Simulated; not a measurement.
# Run report: CH₅MoNO₃, molecular dynamics (part 1 of 2)

System: CH₅MoNO₃, SMILES C[N]=[Mo](=[O])([OH])[OH].
Method: RKS revPBE-d4/def2-SVP.

The geometry comes from this level: PBE0-D4/def2-TZVP.

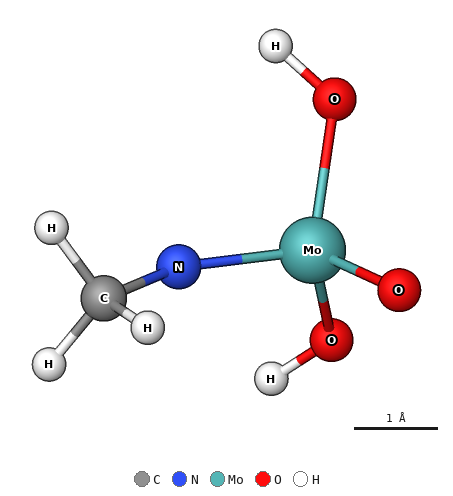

The starting structure (ball-and-stick view, seen at a tilt). Sticks mark near contacts.

## The input
```yaml
crystal:
  periodic: [false, false, false]
  atoms:
    - {symbol: C, position_ang: [-0.216334, -0.626216, 1.791746]}
    - {symbol: N, position_ang: [-0.201103, 0.007475, 0.520689]}
    - {symbol: Mo, position_ang: [0.361960, 0.083061, -1.107097]}
    - {symbol: O, position_ang: [1.407906, -1.210289, -1.350863]}
    - {symbol: O, position_ang: [1.270528, 1.717980, -1.352318]}
    - {symbol: O, position_ang: [-1.123462, -0.046224, -2.262692]}
    - {symbol: H, position_ang: [0.128351, 0.071002, 2.562451]}
    - {symbol: H, position_ang: [0.425840, -1.514212, 1.806516]}
    - {symbol: H, position_ang: [-1.237604, -0.925121, 2.049740]}
    - {symbol: H, position_ang: [1.278062, 2.411409, -0.690039]}
    - {symbol: H, position_ang: [-2.028844, -0.025865, -1.947434]}
basis:
  gaussian: {orbitals: def2-SVP}
hamiltonian: {xc: {name: revPBE}, dispersion: d4}
md: {timestep: 1 fs, n_steps: 30, ensemble: nvt_nose_hoover, temperature: 1500, initial_velocities: maxwell_boltzmann, seed: 638}
```

Machine: 4 threads of Arm Neoverse V2, 23 GiB of memory available, shared host.

Command:
```bash
dft run in.yaml --threads 4 --pin off --events-out ev --progress --plain --max-ram 11315MiB
```

## The program's output
```
Functional definition: revPBE
  name "revPBE"
  cite "Zhang & Yang, Phys. Rev. Lett. 80, 890 (1998) doi:10.1103/PhysRevLett.80.890"
  cite "Perdew, Burke & Ernzerhof, Phys. Rev. Lett. 77, 3865 (1996) doi:10.1103/PhysRevLett.77.3865"
  parameter kappa = 1.245
  parameter beta = 0.06672455060314922
  exchange = pbe_x(kappa = kappa, mu = beta*pi^2/3)
  correlation = pbe_c(beta = beta)
1352 factors; their error is unknown
mean field evaluation 1: about -10576.8977 eV, gradient 1.2e2 eV
mean field evaluation 2: about -10335.7847 eV, gradient 3.2e2 eV
mean field evaluation 4: about -10599.6821 eV, gradient 3.5e1 eV
mean field evaluation 8: about -10601.9146 eV, gradient 2.8e0 eV
mean field evaluation 16: about -10601.8826 eV, gradient 7.3e-2 eV
mean field -10601.88258717 eV, -389.6119988643 hartree, gradient 3.1e-5 eV, S^2 0.000000; 0 other end points of the search recorded, 0 dependent functions left out
the calculation of the forces begins
reference -10601.88267559 eV, -389.6120021136 hartree; 28, 28 occupied and 98, 98 virtual orbitals, 1352 factors
md step     0: t =     0.00 fs  T =  1500.0 K  F+E_penalty+E_count = -10602.64949824 eV  E_kin = 1.745010 eV  conserved = -10600.90448826 eV  (37 SCF iters)
these checks for a lower state are left out or cut short: starts, cluster_reference, orbital_swaps, neighbouring_geometries, increment
1352 factors; their error is unknown
mean field evaluation 32: about -10601.6237 eV, gradient 2.1e-5 eV
mean field -10601.62371600 eV, -389.6024855244 hartree, gradient 2.1e-5 eV, S^2 0.000000; 0 other end points of the search recorded, 0 dependent functions left out
the calculation of the forces begins
reference -10601.62380432 eV, -389.6024887701 hartree; 28, 28 occupied and 98, 98 virtual orbitals, 1352 factors
md step     1: t =     1.00 fs  T =  1305.3 K  F+E_penalty+E_count = -10602.39201916 eV  E_kin = 1.518558 eV  conserved = -10600.87346624 eV  (36 SCF iters, 15 dispersion substeps)
[... from here on the SCF iterations and repeated set-up lines of each step are left out, up to the last step ...]
md step     2: t =     2.00 fs  T =  1122.2 K  F+E_penalty+E_count = -10602.15620248 eV  E_kin = 1.305519 eV  conserved = -10600.85072842 eV  (35 SCF iters, 15 dispersion substeps)
md step     3: t =     3.00 fs  T =  1152.4 K  F+E_penalty+E_count = -10602.22640091 eV  E_kin = 1.340664 eV  conserved = -10600.88588207 eV  (36 SCF iters, 15 dispersion substeps)
md step     4: t =     4.00 fs  T =  1102.5 K  F+E_penalty+E_count = -10602.16387539 eV  E_kin = 1.282606 eV  conserved = -10600.88157649 eV  (37 SCF iters, 15 dispersion substeps)
md step     5: t =     5.00 fs  T =   935.7 K  F+E_penalty+E_count = -10601.95477881 eV  E_kin = 1.088495 eV  conserved = -10600.86680081 eV  (37 SCF iters, 15 dispersion substeps)
md step     6: t =     6.00 fs  T =   806.6 K  F+E_penalty+E_count = -10601.79922920 eV  E_kin = 0.938321 eV  conserved = -10600.86168070 eV  (37 SCF iters, 15 dispersion substeps)
md step     7: t =     7.00 fs  T =   786.4 K  F+E_penalty+E_count = -10601.77922670 eV  E_kin = 0.914908 eV  conserved = -10600.86540947 eV  (38 SCF iters, 15 dispersion substeps)
md step     8: t =     8.00 fs  T =   832.4 K  F+E_penalty+E_count = -10601.84155145 eV  E_kin = 0.968400 eV  conserved = -10600.87465563 eV  (38 SCF iters, 15 dispersion substeps)
md step     9: t =     9.00 fs  T =   834.4 K  F+E_penalty+E_count = -10601.85165017 eV  E_kin = 0.970747 eV  conserved = -10600.88291993 eV  (37 SCF iters, 15 dispersion substeps)
md step    10: t =    10.00 fs  T =   774.6 K  F+E_penalty+E_count = -10601.75627093 eV  E_kin = 0.901120 eV  conserved = -10600.85774584 eV  (38 SCF iters, 15 dispersion substeps)
md step    11: t =    11.00 fs  T =   880.7 K  F+E_penalty+E_count = -10601.89217502 eV  E_kin = 1.024600 eV  conserved = -10600.87085831 eV  (38 SCF iters, 15 dispersion substeps)
md step    12: t =    12.00 fs  T =  1020.8 K  F+E_penalty+E_count = -10602.08222808 eV  E_kin = 1.187576 eV  conserved = -10600.89881801 eV  (38 SCF iters, 15 dispersion substeps)
md step    13: t =    13.00 fs  T =   914.6 K  F+E_penalty+E_count = -10601.93210269 eV  E_kin = 1.063978 eV  conserved = -10600.87326343 eV  (36 SCF iters, 15 dispersion substeps)
md step    14: t =    14.00 fs  T =   746.6 K  F+E_penalty+E_count = -10601.72282724 eV  E_kin = 0.868528 eV  conserved = -10600.86034920 eV  (37 SCF iters, 15 dispersion substeps)
md step    15: t =    15.00 fs  T =   692.3 K  F+E_penalty+E_count = -10601.66103928 eV  E_kin = 0.805341 eV  conserved = -10600.86262281 eV  (38 SCF iters, 15 dispersion substeps)
md step    16: t =    16.00 fs  T =   745.8 K  F+E_penalty+E_count = -10601.72723438 eV  E_kin = 0.867595 eV  conserved = -10600.86752893 eV  (36 SCF iters, 15 dispersion substeps)
md step    17: t =    17.00 fs  T =   821.7 K  F+E_penalty+E_count = -10601.82771993 eV  E_kin = 0.955917 eV  conserved = -10600.88083801 eV  (38 SCF iters, 15 dispersion substeps)
md step    18: t =    18.00 fs  T =   763.4 K  F+E_penalty+E_count = -10601.76662836 eV  E_kin = 0.888071 eV  conserved = -10600.88883604 eV  (36 SCF iters, 15 dispersion substeps)
md step    19: t =    19.00 fs  T =   582.2 K  F+E_penalty+E_count = -10601.51588272 eV  E_kin = 0.677309 eV  conserved = -10600.84998662 eV  (36 SCF iters, 15 dispersion substeps)
md step    20: t =    20.00 fs  T =   627.3 K  F+E_penalty+E_count = -10601.57790824 eV  E_kin = 0.729735 eV  conserved = -10600.86069429 eV  (37 SCF iters, 15 dispersion substeps)
md step    21: t =    21.00 fs  T =   835.4 K  F+E_penalty+E_count = -10601.84512616 eV  E_kin = 0.971798 eV  conserved = -10600.88729094 eV  (36 SCF iters, 15 dispersion substeps)
md step    22: t =    22.00 fs  T =   894.8 K  F+E_penalty+E_count = -10601.90838165 eV  E_kin = 1.040902 eV  conserved = -10600.88323952 eV  (36 SCF iters, 15 dispersion substeps)
md step    23: t =    23.00 fs  T =   792.0 K  F+E_penalty+E_count = -10601.77850776 eV  E_kin = 0.921393 eV  conserved = -10600.87471027 eV  (36 SCF iters, 15 dispersion substeps)
md step    24: t =    24.00 fs  T =   659.2 K  F+E_penalty+E_count = -10601.60712889 eV  E_kin = 0.766817 eV  conserved = -10600.85957051 eV  (36 SCF iters, 15 dispersion substeps)
md step    25: t =    25.00 fs  T =   669.6 K  F+E_penalty+E_count = -10601.61682658 eV  E_kin = 0.778917 eV  conserved = -10600.85878018 eV  (36 SCF iters, 15 dispersion substeps)
md step    26: t =    26.00 fs  T =   812.2 K  F+E_penalty+E_count = -10601.80493087 eV  E_kin = 0.944849 eV  conserved = -10600.88285076 eV  (36 SCF iters, 15 dispersion substeps)
md step    27: t =    27.00 fs  T =   830.3 K  F+E_penalty+E_count = -10601.83507780 eV  E_kin = 0.965955 eV  conserved = -10600.89408808 eV  (36 SCF iters, 15 dispersion substeps)
md step    28: t =    28.00 fs  T =   661.7 K  F+E_penalty+E_count = -10601.60009954 eV  E_kin = 0.769800 eV  conserved = -10600.85734269 eV  (36 SCF iters, 15 dispersion substeps)
md step    29: t =    29.00 fs  T =   620.3 K  F+E_penalty+E_count = -10601.56079095 eV  E_kin = 0.721651 eV  conserved = -10600.86805558 eV  (37 SCF iters, 15 dispersion substeps)
these checks for a lower state are left out or cut short: starts, cluster_reference, orbital_swaps, neighbouring_geometries, increment
1352 factors; their error is unknown
mean field evaluation 256: about -10600.8316 eV, gradient 2.6e-1 eV
mean field -10600.83178936 eV, -389.5733827570 hartree, gradient 2.7e-5 eV, S^2 0.000000; 0 other end points of the search recorded, 0 dependent functions left out
the calculation of the forces begins
reference -10600.83187708 eV, -389.5733859806 hartree; 28, 28 occupied and 98, 98 virtual orbitals, 1352 factors
1352 factors; their error is unknown
mean field -10600.83178936 eV, -389.5733827570 hartree, gradient 3.7e-5 eV, S^2 0.000000; 1 other end points of the search recorded, 0 dependent functions left out
the calculation of the forces begins
reference -10600.83187708 eV, -389.5733859806 hartree; 28, 28 occupied and 98, 98 virtual orbitals, 1352 factors
md step    30: t =    30.00 fs  T =   650.2 K  F+E_penalty+E_count = -10601.61262078 eV  E_kin = 0.756452 eV  conserved = -10600.88703350 eV  (37 SCF iters, 15 dispersion substeps)
```

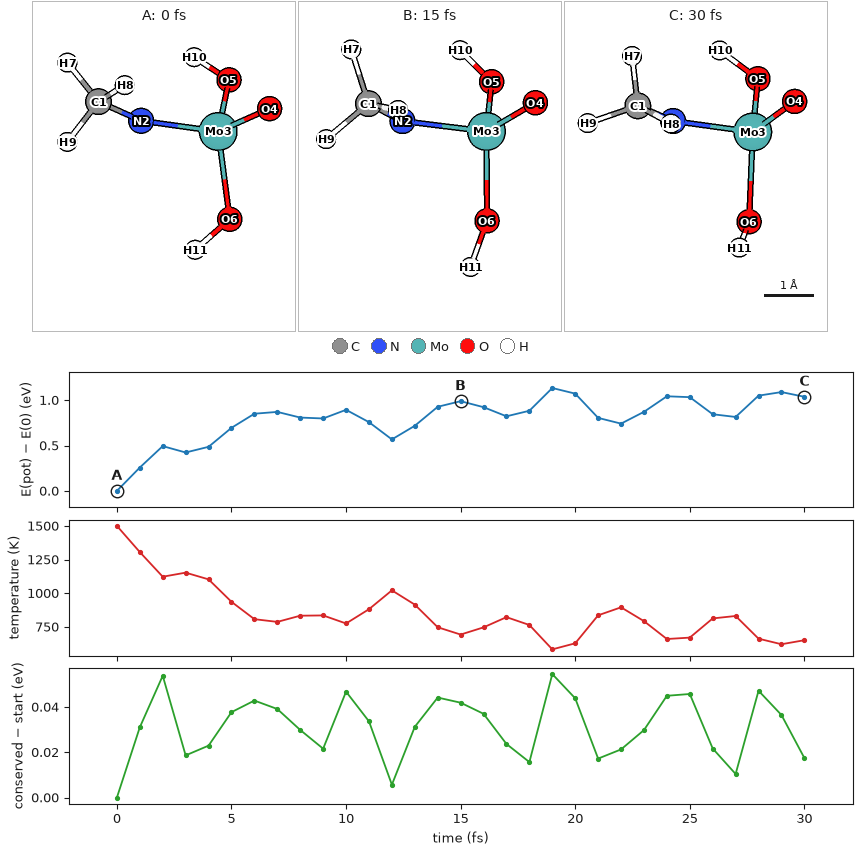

Frames of the molecular dynamics (ball-and-stick, seen at a tilt) above the curves, on which the letters mark them. The trajectory kept here has 31 frames over 30 fs. The temperature starts at 1500 K, ranges from 582 to 1500 K and averages 729 K over the second half. The potential energy ends 1.037 eV above its first value. The conserved quantity stays within 0.055 eV. After an unweighted best fit of the last frame on the first, the root-mean-square displacement is 0.48 Å, and H8 has moved furthest (0.77 Å).

```
Total energy: -10601.61270850 eV, -389.6020810062 hartree
Atom 0 at    -0.233572    -0.683294     1.628124 Å, force     0.104385    -2.333615    -1.440117 eV/Å
Atom 1 at    -0.232503     0.173089     0.454810 Å, force     0.010684    -1.313027     2.356779 eV/Å
Atom 2 at     0.385048     0.041831    -1.143870 Å, force    -0.806767     5.741729    -0.956124 eV/Å
Atom 3 at     1.480070    -1.199412    -1.123504 Å, force     1.386200    -2.571113    -0.193805 eV/Å
Atom 4 at     1.244775     1.839156    -1.320360 Å, force    -0.341608    -1.275552     0.500920 eV/Å
Atom 5 at    -1.293628     0.059488    -2.103505 Å, force     0.919968    -0.186217    -0.574202 eV/Å
Atom 6 at     0.619167    -0.664114     2.297801 Å, force     1.193156     0.770002     0.234989 eV/Å
Atom 7 at    -0.115205    -1.850522     1.236815 Å, force    -0.928018     2.326347     1.025815 eV/Å
Atom 8 at    -1.075755    -0.460556     2.302963 Å, force    -0.621311    -0.396333    -0.174718 eV/Å
Atom 9 at     1.336978     2.261177    -0.427039 Å, force    -0.116103    -0.226440    -0.740502 eV/Å
Atom 10 at    -1.791118    -0.739136    -1.906350 Å, force    -0.800587    -0.535782    -0.039034 eV/Å
Dipole moment:    -0.231492    -0.266309     0.547273 e Å
```

## Trajectory as extended XYZ (Å, eV, eV/Å), 31 frames, from step=0 to step=30
```
11
Properties=species:S:1:pos:R:3:forces:R:3 step=0 time_fs=0.0 energy=-10602.64950 temperature=1500.0
C    -0.2163   -0.6262    1.7917   -0.0034   0.1270  -0.2398
N    -0.2011    0.0075    0.5207   -0.3453   0.1350   0.6483
Mo    0.3620    0.0831   -1.1071   -0.3432   0.7429  -0.5364
O     1.4079   -1.2103   -1.3509    0.8844  -1.1063  -0.1823
O     1.2705    1.7180   -1.3523    0.2772  -0.0645  -0.5734
O    -1.1235   -0.0462   -2.2627    0.2630  -0.0746  -0.5785
H     0.1284    0.0710    2.5625    0.1762   0.3354   0.4588
H     0.4258   -1.5142    1.8065    0.3430  -0.5008   0.0601
H    -1.2376   -0.9251    2.0497   -0.5329  -0.1821   0.1925
H     1.2781    2.4114   -0.6900    0.0098   0.5663   0.5159
H    -2.0288   -0.0259   -1.9474   -0.7289   0.0217   0.2350
11
Properties=species:S:1:pos:R:3:forces:R:3 step=1 time_fs=1.0 energy=-10602.39202 temperature=1305.3
C    -0.2160   -0.6419    1.7843   -1.3000   2.7267   0.7370
N    -0.2051    0.0253    0.5100   -0.4377  -0.3036   1.5869
Mo    0.3639    0.0838   -1.1089   -0.2897   0.1812  -0.9515
O     1.4181   -1.2170   -1.3444    0.5717  -0.7428  -0.0923
O     1.2614    1.7103   -1.3468    0.4352   0.2291  -0.6224
O    -1.1351   -0.0416   -2.2514    4.4542   0.0253  -1.7466
H     0.1588    0.0663    2.5993   -0.2203  -0.4110  -0.6161
H     0.4103   -1.4829    1.8004    1.2492  -2.0386  -0.0380
H    -1.2640   -0.8899    2.0965    0.2766  -0.1328  -0.1996
H     1.2891    2.4033   -0.6840    0.0161   0.5419   0.4943
H    -1.9937   -0.0575   -1.9943   -4.7553  -0.0755   1.4483
11
Properties=species:S:1:pos:R:3:forces:R:3 step=2 time_fs=2.0 energy=-10602.15620 temperature=1122.2
C    -0.2167   -0.6553    1.7775   -2.2254   4.4021   1.3974
N    -0.2094    0.0429    0.5005   -0.4989  -0.7150   2.4185
Mo    0.3658    0.0846   -1.1107   -0.2514  -0.4034  -1.2817
O     1.4287   -1.2241   -1.3380    0.2582  -0.3781  -0.0068
O     1.2525    1.7027   -1.3417    0.6266   0.8314  -0.4057
O    -1.1440   -0.0369   -2.2412    5.3209   0.2688  -1.7528
H     0.1871    0.0577    2.6302   -0.4774  -0.8252  -1.3139
H     0.4068   -1.4710    1.7939    1.7338  -2.9257  -0.1228
H    -1.2877   -0.8559    2.1413    0.9830  -0.1656  -0.5892
H     1.3003    2.4005   -0.6733   -0.0015   0.2265   0.1987
H    -2.0040   -0.0898   -2.0272   -5.4678  -0.3159   1.4584
11
Properties=species:S:1:pos:R:3:forces:R:3 step=3 time_fs=3.0 energy=-10602.22640 temperature=1152.4
C    -0.2192   -0.6652    1.7718   -1.9747   4.4230   1.7319
N    -0.2140    0.0600    0.4926   -0.5284  -1.0701   3.0710
Mo    0.3677    0.0853   -1.1127   -0.2266  -0.9909  -1.4738
O     1.4394   -1.2315   -1.3316   -0.0422  -0.0297   0.0696
O     1.2440    1.6956   -1.3368    0.8488   1.5349  -0.1093
O    -1.1497   -0.0321   -2.2320    1.6185   0.1024  -0.8577
H     0.2108    0.0411    2.6486   -0.5929  -0.9552  -1.6613
H     0.4198   -1.4872    1.7863    1.2010  -2.4192  -0.2089
H    -1.3020   -0.8235    2.1805    1.3861  -0.2720  -0.8958
H     1.3115    2.3998   -0.6607   -0.0450  -0.1779  -0.1820
H    -2.0667   -0.1252   -2.0463   -1.6446  -0.1452   0.5163
11
Properties=species:S:1:pos:R:3:forces:R:3 step=4 time_fs=4.0 energy=-10602.16388 temperature=1102.5
C    -0.2233   -0.6716    1.7675   -0.8565   3.3246   1.7564
N    -0.2190    0.0764    0.4868   -0.5199  -1.3583   3.4926
Mo    0.3695    0.0859   -1.1149   -0.2274  -1.5626  -1.5251
O     1.4501   -1.2388   -1.3252   -0.3297   0.3020   0.1365
O     1.2360    1.6894   -1.3320    1.0684   2.1083   0.0775
O    -1.1545   -0.0272   -2.2234   -1.7666  -0.3018  -0.3472
H     0.2289    0.0154    2.6510   -0.5820  -0.8737  -1.7273
H     0.4444   -1.5265    1.7766    0.0180  -1.0296  -0.2795
H    -1.3030   -0.7936    2.2112    1.4462  -0.4137  -1.0791
H     1.3223    2.3973   -0.6498   -0.0931  -0.4612  -0.4511
H    -2.1451   -0.1620   -2.0603    1.8425   0.2659  -0.0537
11
Properties=species:S:1:pos:R:3:forces:R:3 step=5 time_fs=5.0 energy=-10601.95478 temperature=935.7
C    -0.2280   -0.6753    1.7646    0.3468   2.0637   1.4285
N    -0.2244    0.0919    0.4834   -0.4650  -1.5833   3.6631
Mo    0.3714    0.0864   -1.1172   -0.2679  -2.0958  -1.4465
O     1.4605   -1.2460   -1.3187   -0.6050   0.6183   0.1929
O     1.2287    1.6845   -1.3272    1.2458   2.4160   0.0539
O    -1.1603   -0.0225   -2.2150   -3.3450  -0.6176  -0.2588
H     0.2413   -0.0186    2.6369   -0.4317  -0.6081  -1.5257
H     0.4691   -1.5757    1.7643   -1.0597   0.2881  -0.3105
H    -1.2902   -0.7678    2.2315    1.1758  -0.5626  -1.1158
H     1.3321    2.3905   -0.6432   -0.1187  -0.5094  -0.5011
H    -2.2060   -0.1962   -2.0749    3.5246   0.5907  -0.1800
11
Properties=species:S:1:pos:R:3:forces:R:3 step=6 time_fs=6.0 energy=-10601.79923 temperature=806.6
C    -0.2325   -0.6773    1.7629    1.2706   0.9960   0.6775
N    -0.2301    0.1063    0.4826   -0.3608  -1.7514   3.5859
Mo    0.3732    0.0867   -1.1196   -0.3531  -2.5664  -1.2482
O     1.4707   -1.2528   -1.3121   -0.8655   0.9161   0.2373
O     1.2221    1.6811   -1.3223    1.3525   2.4222  -0.1979
O    -1.1681   -0.0182   -2.2067   -3.7076  -0.7889  -0.3254
H     0.2497   -0.0585    2.6082   -0.1005  -0.1446  -1.0137
H     0.4836   -1.6221    1.7490   -1.7231   1.1474  -0.3052
H    -1.2662   -0.7473    2.2411    0.5879  -0.6978  -0.9830
H     1.3409    2.3788   -0.6415   -0.1018  -0.3037  -0.3100
H    -2.2330   -0.2248   -2.0913    4.0014   0.7711  -0.1172
11
Properties=species:S:1:pos:R:3:forces:R:3 step=7 time_fs=7.0 energy=-10601.77923 temperature=786.4
C    -0.2360   -0.6785    1.7617    1.8657   0.0758  -0.5082
N    -0.2360    0.1194    0.4842   -0.2127  -1.8689   3.2843
Mo    0.3749    0.0867   -1.1222   -0.4785  -2.9523  -0.9472
O     1.4803   -1.2591   -1.3053   -1.1070   1.1901   0.2687
O     1.2163    1.6791   -1.3175    1.3805   2.1842  -0.6185
O    -1.1781   -0.0143   -2.1986   -3.1989  -0.7997  -0.4279
H     0.2571   -0.0998    2.5698    0.4396   0.5100  -0.1716
H     0.4817   -1.6576    1.7307   -2.0081   1.5802  -0.2820
H    -1.2365   -0.7335    2.2413   -0.2601  -0.7956  -0.6773
H     1.3486    2.3642   -0.6427   -0.0396   0.0869   0.0632
H    -2.2218   -0.2460   -2.1087    3.6190   0.7893   0.0165
11
Properties=species:S:1:pos:R:3:forces:R:3 step=8 time_fs=8.0 energy=-10601.84155 temperature=832.4
C    -0.2380   -0.6797    1.7601    2.1183  -0.6714  -1.8690
N    -0.2421    0.1313    0.4881   -0.0336  -1.9430   2.7981
Mo    0.3767    0.0864   -1.1249   -0.6333  -3.2378  -0.5719
O     1.4892   -1.2647   -1.2984   -1.3250   1.4345   0.2870
O     1.2114    1.6785   -1.3131    1.3545   1.8689  -1.0490
O    -1.1901   -0.0109   -2.1908   -1.5292  -0.5128  -0.5402
H     0.2687   -0.1362    2.5297    1.0881   1.2099   0.8241
H     0.4606   -1.6779    1.7098   -2.0049   1.6830  -0.2610
H    -1.2092   -0.7274    2.2350   -1.1626  -0.8271  -0.2678
H     1.3560    2.3504   -0.6432    0.0412   0.4896   0.4578
H    -2.1759   -0.2596   -2.1260    2.0864   0.5063   0.1918
11
Properties=species:S:1:pos:R:3:forces:R:3 step=9 time_fs=9.0 energy=-10601.85165 temperature=834.4
C    -0.2382   -0.6814    1.7569    2.0180  -0.9279  -2.7285
N    -0.2482    0.1418    0.4939    0.1609  -1.9802   2.1789
Mo    0.3783    0.0857   -1.1276   -0.8008  -3.4152  -0.1514
O     1.4973   -1.2693   -1.2912   -1.5142   1.6422   0.2927
O     1.2073    1.6790   -1.3093    1.3309   1.7096  -1.2653
O    -1.2031   -0.0079   -2.1833    1.9611   0.3788  -0.6472
H     0.2907   -0.1610    2.4976    1.4980   1.5990   1.4844
H     0.4202   -1.6821    1.6864   -1.7449   1.4727  -0.2623
H    -1.1932   -0.7291    2.2262   -1.7306  -0.7657   0.0733
H     1.3638    2.3413   -0.6394    0.0853   0.6721   0.6464
H    -2.1100   -0.2684   -2.1414   -1.2637  -0.3854   0.3791
```

The run behind this (11 atoms in its input) took 53 s of wall time on 4 threads of Arm Neoverse V2. The machine was shared, and the program was a development build.
